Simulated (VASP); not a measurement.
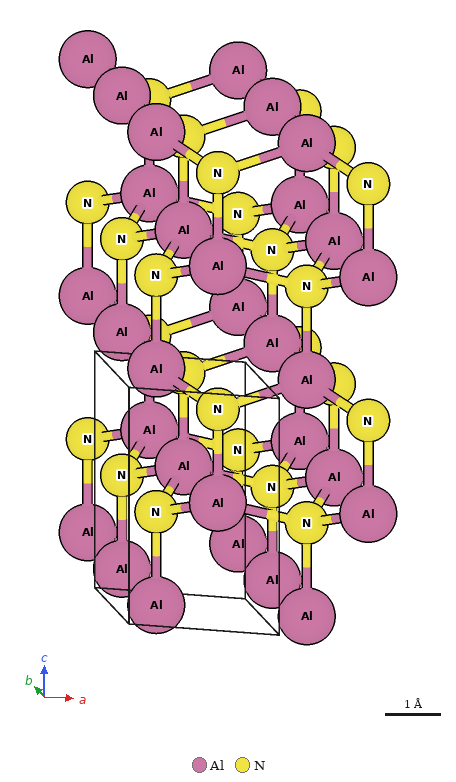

Fig. 1: The input geometry (ball-and-stick view of the cell of the calculation, repeated 2 × 3 × 2, seen slightly off an axis). An atom can appear more than once, as a periodic image.

## Born-charge calculation of AlN (part 1 of 2)

- system: AlN (P6₃mc, 4 atoms in the cell)
- method: Kohn-Sham DFT of a periodic cell, PBE, VASP PAW PBE potentials, recommended, no spin polarisation (VASP 6.6.1)

The structure derives from an entry of the Crystallography Open Database.

## INCAR
```
SYSTEM = AlN
  PREC = Accurate
  ENCUT = 200
  EDIFF = 1E-8
  ISMEAR = 0
  SIGMA = 0.02
  LREAL = .False.
  LASPH = .True.
  NELM = 80
  ALGO = Fast
  ISIF = 2
  LWAVE = .False.
  LCHARG = .False.
  GGA = PE
  LEPSILON = .True.
  IBRION = 8
  NSW = 1
  KPAR = 4
```

## KPOINTS
```
regular mesh
0
Gamma
  12 12 6
  0 0 0
```

## POSCAR
```
AlN                                     
1.0
    2.8939789926     -0.0000000000     -0.0000000000
   -1.4469894963      2.5062593241     -0.0000000000
    0.0000000000      0.0000000000      4.4674544879
  Al              N             
     2     2
Direct
     0.3333333300000021    0.6666666699999979    0.9928588135805453
     0.6666666699999979    0.3333333300000021    0.4928588135805449
     0.3333333300000021    0.6666666699999979    0.3871411864194577
     0.6666666699999979    0.3333333300000021    0.8871411864194573
```

Run as:
```bash
cat potpaw_PBE.64/Al/POTCAR potpaw_PBE.64/N/POTCAR > POTCAR
mpirun -np 4 vasp_std > vasp.out
```

## OSZICAR
```
N       E                     dE             d eps       ncg     rms          rms(c)
DAV:   1     0.958233196633E+01    0.95823E+01   -0.45896E+03  1984   0.565E+02
DAV:   2    -0.293807566712E+02   -0.38963E+02   -0.36492E+02  2400   0.144E+02
DAV:   3    -0.303478256867E+02   -0.96707E+00   -0.96577E+00  2300   0.229E+01
DAV:   4    -0.303510450532E+02   -0.32194E-02   -0.32192E-02  2032   0.143E+00
DAV:   5    -0.303510684744E+02   -0.23421E-04   -0.23421E-04  2276   0.111E-01    0.133E+01
RMM:   6    -0.276505144920E+02    0.27006E+01   -0.50020E+00  1824   0.150E+01    0.774E+00
RMM:   7    -0.274308679619E+02    0.21965E+00   -0.12699E+00  1824   0.737E+00    0.399E+00
RMM:   8    -0.274057335739E+02    0.25134E-01   -0.23586E-01  1824   0.365E+00    0.740E-01
RMM:   9    -0.273925230392E+02    0.13211E-01   -0.31199E-02  1824   0.126E+00    0.164E-01
RMM:  10    -0.273927025380E+02   -0.17950E-03   -0.19239E-03  1824   0.323E-01    0.141E-01
[... 134 further cycles ...]
RMM:   3    -0.231479946004E+00   -0.99427E-03   -0.22831E-03  3836   0.251E-01    0.154E-01
RMM:   4    -0.233912665913E+00   -0.24327E-02   -0.93126E-04  3874   0.161E-01    0.475E-02
RMM:   5    -0.234793857124E+00   -0.88119E-03   -0.70943E-05  3974   0.432E-02    0.551E-03
RMM:   6    -0.234857952052E+00   -0.64095E-04   -0.12249E-06  4233   0.596E-03    0.187E-03
RMM:   7    -0.234863015775E+00   -0.50637E-05    0.16159E-06  4045   0.283E-03    0.586E-04
RMM:   8    -0.234866965121E+00   -0.39493E-05   -0.75260E-07  4145   0.636E-04    0.229E-04
RMM:   9    -0.234868524302E+00   -0.15592E-05    0.13163E-08  4265   0.224E-04    0.254E-05
RMM:  10    -0.234868202169E+00    0.32213E-06   -0.72036E-08  4306   0.673E-05    0.976E-06
RMM:  11    -0.234868238555E+00   -0.36387E-07   -0.35585E-08  4305   0.279E-05    0.204E-06
RMM:  12    -0.234868234679E+00    0.38759E-08    0.35402E-09  4124   0.142E-05    0.765E-07
 Linear response finished
```

## Parts of OUTCAR
```
SYSTEM = AlN
   PREC = Accurate
   ENCUT = 200
   EDIFF = 1E-8
   ISMEAR = 0
   LREAL = .False.
   LASPH = .True.
   NELM = 80
   ISIF = 2
   GGA = PE
   LEPSILON = .True.
   IBRION = 8
   NSW = 1

 ion  position               nearest neighbor table
   1  0.333  0.667  0.993-   4 1.74   4 1.74   4 1.74   3 1.76   2 2.79   2 2.79   2 2.79   2 2.79
                             2 2.79   2 2.79
   2  0.667  0.333  0.493-   3 1.74   3 1.74   3 1.74   4 1.76   1 2.79   1 2.79   1 2.79   1 2.79
                             1 2.79   1 2.79
   3  0.333  0.667  0.387-   2 1.74   2 1.74   2 1.74   1 1.76
   4  0.667  0.333  0.887-   1 1.74   1 1.74   1 1.74   2 1.76

  LATTYP: Found a hexagonal cell.
 ALAT       =     2.8939789926
 C/A-ratio  =     1.5437066058

  Lattice vectors:

 A1 = (   2.8939789926,   0.0000000000,   0.0000000000)
 A2 = (  -1.4469894963,   2.5062593241,   0.0000000000)
 A3 = (   0.0000000000,   0.0000000000,   4.4674544879)

Analysis of symmetry for initial positions (statically):
=====================================================================
 Subroutine PRICEL returns:
 Original cell was already a primitive cell.

 Routine SETGRP: Setting up the symmetry group for a
 hexagonal supercell.

 Subroutine GETGRP returns: Found 12 space group operations
 (whereof  6 operations were pure point group operations)
 out of a pool of 24 trial point group operations.

The static configuration has the point symmetry C_3v.
 The point group associated with its full space group is C_6v.

Analysis of symmetry for dynamics (positions and initial velocities):
=====================================================================
 Subroutine PRICEL returns:
 Original cell was already a primitive cell.

 Routine SETGRP: Setting up the symmetry group for a
 hexagonal supercell.

 Subroutine GETGRP returns: Found 12 space group operations
 (whereof  6 operations were pure point group operations)
 out of a pool of 24 trial point group operations.

The dynamic configuration has the point symmetry C_3v.
 The point group associated with its full space group is C_6v.

 Subroutine INISYM returns: Found 12 space group operations
 (whereof  6 operations are pure point group operations),
 and found     1 'primitive' translations

----------------------------------------------------------------------------------------

                                     Primitive cell

  volume of cell :      32.4027

  direct lattice vectors                    reciprocal lattice vectors
     2.893978993  0.000000000  0.000000000     0.345545010  0.199500505  0.000000000
    -1.446989496  2.506259324  0.000000000     0.000000000  0.399001009  0.000000000
     0.000000000  0.000000000  4.467454488     0.000000000  0.000000000  0.223841116

  length of vectors
     2.893978993  2.893978991  4.467454488     0.399001009  0.399001009  0.223841116

  position of ions in fractional coordinates (direct lattice)
     0.333333330  0.666666670  0.992858814
     0.666666670  0.333333330  0.492858814
     0.333333330  0.666666670  0.387141186
     0.666666670  0.333333330  0.887141186

  ion indices of the primitive-cell ions
   primitive index   ion index
                 1           1
                 2           2
                 3           3
                 4           4

----------------------------------------------------------------------------------------

 KPOINTS: regular mesh

Automatic generation of k-mesh.
 Grid dimensions read from file:
 generate k-points for:   12   12    6

 Generating k-lattice:

  Cartesian coordinates                     Fractional coordinates (reciprocal lattice)
     0.028795418  0.016625042  0.000000000     0.083333333  0.000000000  0.000000000
     0.000000000  0.033250084  0.000000000     0.000000000  0.083333333  0.000000000
     0.000000000  0.000000000  0.037306853     0.000000000  0.000000000  0.166666667

  Length of vectors
     0.033250084  0.033250084  0.037306853

  Shift w.r.t. Gamma in fractional coordinates (k-lattice)
     0.000000000  0.000000000  0.000000000

 Subroutine IBZKPT returns following result:
 ===========================================

 Found     76 irreducible k-points:

 Following reciprocal coordinates:
            Coordinates               Weight
  0.000000  0.000000  0.000000      1.000000
  0.083333 -0.000000  0.000000      6.000000
  0.166667 -0.000000  0.000000      6.000000
  0.250000 -0.000000  0.000000      6.000000
  0.333333 -0.000000  0.000000      6.000000
  0.416667 -0.000000  0.000000      6.000000
  0.500000 -0.000000  0.000000      3.000000
  0.083333  0.083333  0.000000      6.000000
  0.166667  0.083333  0.000000     12.000000
  0.250000  0.083333  0.000000     12.000000
  0.333333  0.083333  0.000000     12.000000
  0.416667  0.083333  0.000000     12.000000
  0.166667  0.166667  0.000000      6.000000
  0.250000  0.166667  0.000000     12.000000
  0.333333  0.166667  0.000000     12.000000
  0.416667  0.166667  0.000000      6.000000
  0.250000  0.250000  0.000000      6.000000
  0.333333  0.250000  0.000000     12.000000
  0.333333  0.333333  0.000000      2.000000
  0.000000  0.000000  0.166667      2.000000
  0.083333 -0.000000  0.166667     12.000000
  0.166667 -0.000000  0.166667     12.000000
  0.250000 -0.000000  0.166667     12.000000
  0.333333 -0.000000  0.166667     12.000000
 [... further k-points ...]
   k-points           NKPTS =     76   k-points in BZ     NKDIM =     76   number of bands    NBANDS=     12
   number of dos      NEDOS =    301   number of ions     NIONS =      4
   total plane-waves  NPLWV =   4704
   dimension x,y,z NGX =    14 NGY =   14 NGZ =   24
   dimension x,y,z NGXF=    28 NGYF=   28 NGZF=   48
   ions per type =               2   2
   NGX,Y,Z   is equivalent  to a cutoff of   8.04,  8.04,  8.93 a.u.
   NGXF,Y,Z  is equivalent  to a cutoff of  16.08, 16.08, 17.86 a.u.
 SYSTEM =  AlN
   PREC   = accura    normal or accurate (medium, high low for compatibility)
   ISTART =      0    job   : 0-new  1-cont  2-samecut
   ICHARG =      2    charge: 1-file 2-atom 10-const
   ISPIN  =      1    spin polarized calculation?
   LNONCOLLINEAR =      F non collinear calculations
   LSORBIT =      F    spin-orbit coupling
   LASPH  =      T    aspherical Exc in radial PAW
   ENCUT  =  200.0 eV  14.70 Ry    3.83 a.u.   3.34  3.34  5.15*2*pi/ulx,y,z
   NELM   =     80;   NELMIN=  2; NELMDL= -5     # of ELM steps
   EDIFF  = 0.1E-07   stopping-criterion for ELM
   LREAL  =      F    real-space projection
   EDIFFG = 0.1E-06   stopping-criterion for IOM
   NSW    =      1    number of steps for IOM
   IBRION =      8    ionic relax: 0-MD 1-quasi-New 2-CG
   NFREE  =      0    steps in history (QN), initial steepest desc. (CG)
   ISIF   =      2    stress and relaxation
   ISYM   =      2    0-nonsym 1-usesym 2-fastsym
   POTIM  = 0.5000    time-step for ionic-motion
   TEBEG  =    0.0;   TEEND  =   0.0 temperature during run
   PSTRESS=    0.0 pullay stress
   NELECT =      16.0000    total number of electrons
   NUPDOWN=      -1.0000    fix difference up-down
   EMIN   =  10.00;   EMAX   =-10.00  energy-range for DOS
   EFERMI =   0.00;   METHOD = LEGACY
   ISMEAR =     0;   SIGMA  =   0.02  broadening in eV -4-tet -1-fermi 0-gaus
   EFERMI_NEDOS =   21; number of points for ismear=-14 and -15
   IALGO  =     68    algorithm
   IMIX   =      4    mixing-type and parameters
     AMIX     =   0.40;   BMIX     =  1.00
     AMIX_MAG =   1.60;   BMIX_MAG =  1.00
  volume/ion in A,a.u.               =       8.10        54.67
  Fermi-wavevector in a.u.,A,eV,Ry     =   1.293960  2.445231 22.780691  1.674334
  Thomas-Fermi vector in A             =   2.425573
   LORBIT       =      0    0 simple, 1 ext, 2 COOP (PROOUT), +10 PAW based schemes
   GGA     = PE    functional components
   LHFCALC =     F    Hartree Fock is set to
   AEXX    =    0.0000 exact exchange contribution
   IVDW    =     0    specifies the selected vdW correction
   LEPSILON=     T    determine dielectric tensor
   LRPA    =     F    only Hartree local field effects (RPA)
 non-spin polarized calculation
 RMM-DIIS sequential band-by-band and
 Gauss-broadening in eV      SIGMA  =   0.02
  energy-cutoff  :      200.00
  volume of cell :       32.40
 maximum number of plane-waves:       221
 NGX is ok and might be reduce to    14
   NGX =  7   NGY =  7   NGZ = 11

--------------------------------------- Ionic step        1  -------------------------------------------

 number of electron      16.0000014 magnetization

 E-fermi :   9.7971     XC(G=0): -12.1013     alpha+bet :-20.5134

 val. band max:        9.6306001931   @ k =   0.0000   0.0000   0.0000
 cond. band min:      14.3582407312   @ k =   0.3333   0.3333   0.0000
 fundamental gap:      4.7276405381
 Fermi energy:         9.7971428713

 k-point     1 :       0.0000    0.0000    0.0000
  band No.  band energies     occupation
      1      -8.4510      2.00000
      2      -5.4089      2.00000
      3       1.8693      2.00000
      4       7.6859      2.00000
      5       7.6859      2.00000
      6       8.5951      2.00000
      7       8.5951      2.00000
      8       9.6306      2.00000
      9      15.0278      0.00000
     10      17.5019      0.00000
     11      21.6540      0.00000
     12      21.7023      0.00000

 k-point     2 :       0.0833   -0.0000    0.0000
  band No.  band energies     occupation
      1      -8.3396      2.00000
      2      -5.3461      2.00000
      3       2.0150      2.00000
      4       7.4018      2.00000
      5       7.6019      2.00000
      6       8.2978      2.00000
      7       8.6736      2.00000
      8       9.5885      2.00000
      9      15.4753      0.00000
     10      17.9336      0.00000
     11      20.8505      0.00000
     12      21.9900      0.00000

 k-point     3 :       0.1667   -0.0000    0.0000
  band No.  band energies     occupation
      1      -8.0166      2.00000
      2      -5.1894      2.00000
      3       2.3897      2.00000
      4       6.1582      2.00000
      5       7.3204      2.00000
      6       7.3466      2.00000
      7       8.8297      2.00000
      8       9.5597      2.00000
      9      16.3781      0.00000
     10      18.5428      0.00000
     11      19.7133      0.00000
     12      20.8309      0.00000

 k-point     4 :       0.2500   -0.0000    0.0000
  band No.  band energies     occupation
      1      -7.5081      2.00000
      2      -4.9915      2.00000
      3       2.9500      2.00000
      4       4.9044      2.00000
      5       6.3299      2.00000
      6       6.9810      2.00000
      7       8.7303      2.00000
      8       9.1180      2.00000
      9      16.8321      0.00000
     10      17.9457      0.00000
     11      19.0433      0.00000
     12      21.4013      0.00000

 k-point     5 :       0.3333   -0.0000    0.0000
  band No.  band energies     occupation
      1      -6.8811      2.00000
      2      -4.8445      2.00000
      3       3.5075      2.00000
      4       3.8970      2.00000
      5       5.2907      2.00000
      6       6.6472      2.00000
      7       8.3179      2.00000
      8       8.6592      2.00000
      9      16.2363      0.00000
     10      16.9441      0.00000
     11      19.1781      0.00000
     12      21.8067      0.00000

 [... the levels of 18 k-points are left out ...]

 k-point    24 :       0.3333   -0.0000    0.1667
  band No.  band energies     occupation
      1      -6.7639      2.00000
      2      -5.0112      2.00000
      3       3.0954      2.00000
      4       4.4208      2.00000
      5       5.2221      2.00000
      6       6.6951      2.00000
      7       8.3802      2.00000
      8       8.5079      2.00000
      9      15.9055      0.00000
     10      16.7442      0.00000
     11      19.8163      0.00000
     12      21.3988      0.00000

 [... further k-points ...]

  FORCE on cell =-STRESS in cart. coord.  units (eV):
  Direction    XX          YY          ZZ          XY          YZ          ZX
  --------------------------------------------------------------------------------------
  -------------------------------------------------------------------------------------
  Total       -1.3591988     -1.3591988     -2.6714749      0.0000000      0.0000000     -0.0000000
  in kB      -67.2066192    -67.2066191   -132.0931086      0.0000000      0.0000000     -0.0000000
  external PRESSURE =     -88.8354489 kB  Pullay stress =       0.0000000 kB

 VOLUME and BASIS-vectors are now :
```

The VASP run behind this (4 atoms in its input) needed 89 s of wall time on 4 MPI ranks of AMD EPYC 7R43 (Zen 3). The host was shared with other jobs.
